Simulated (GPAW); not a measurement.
# The band structure of SrGaGeH

SrGaGeH in the trigonal space group P3m1; a = 4.250 Å and c = 5.021 Å. The bands below were calculated in GPAW with the LDA functional (a plane-wave cutoff of 600 eV). Dots are the computed points. Zero is the top of the valence band.

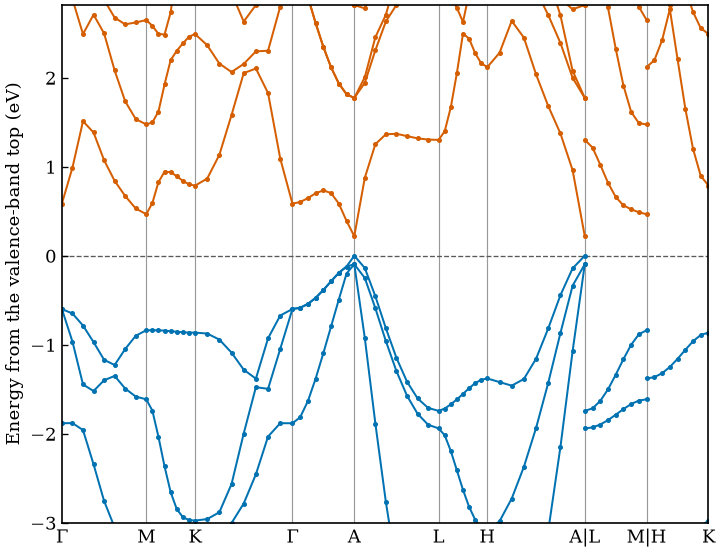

**Where on the path is the highest filled state?** At A.

**Where does the lowest empty state lie?** At A.

**Is the gap on this path direct, and how large is it?** Direct, 0.22 eV.

Gaps from LDA tend to fall short of measured ones, often by a third or more. The run leaves out spin–orbit coupling, which splits some of these bands by up to a few tenths of an eV.

Measured cost of this study's runs, whether or not they are used above (GPAW, LDA, SrGaGeH, 4 atoms, cutoff 600 eV), all on 4 MPI ranks of Arm Neoverse V1, shared host:

| run | k-mesh | wall time |
| --- | --- | --- |
| SCF | 6×6×6 | 9.8 s |
| bands | – | 16 s |

Each time is that of one step. Some steps read the files of earlier runs, which need not all be listed here.
